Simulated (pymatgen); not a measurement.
# Powder pattern of CeCu₂Ge₂

CeCu₂Ge₂ (space group I4/mmm, No. 139), a = 4.157 Å and c = 10.125 Å (computed by DFT). The neutron powder pattern was calculated from the crystal structure from 10° to 100° for neutrons of 1.5402 Å (kinematic theory, the nuclei alone scatter, B factors of 0.8 to 1.2 Å²). Lines under 2 % of the strongest are left out.

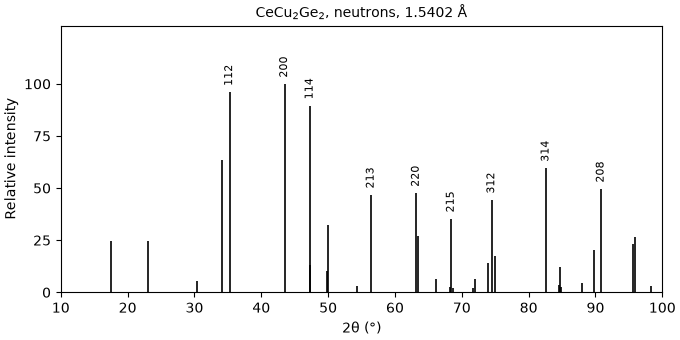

The highest line, (200), stands at 2θ = 43.50° (d = 2.078 Å). The next strongest, (112) at 35.27°, reaches 96 % of it. No line with an odd h + k + l appears, since the cell is body-centred. The lines (002) and (008) are orders of reflection by the same planes, stacked along the long c axis.

The nine strongest lines:

| 2θ (°) | d (Å) | hkl | planes | relative intensity |
| --- | --- | --- | --- | --- |
| 34.18 | 2.620 | 103 | 8 | 63 |
| 35.27 | 2.542 | 112 | 8 | 96 |
| 43.50 | 2.078 | 200 | 4 | 100 |
| 47.34 | 1.918 | 114 | 8 | 90 |
| 56.45 | 1.628 | 213 | 16 | 47 |
| 63.20 | 1.470 | 220 | 4 | 48 |
| 74.50 | 1.272 | 312 | 16 | 44 |
| 82.62 | 1.167 | 314 | 16 | 60 |
| 90.86 | 1.081 | 208 | 8 | 50 |

The run (pymatgen, neutron powder pattern, CeCu2Ge2) took 1.2 s on 1 thread of Arm Neoverse V2, shared host.
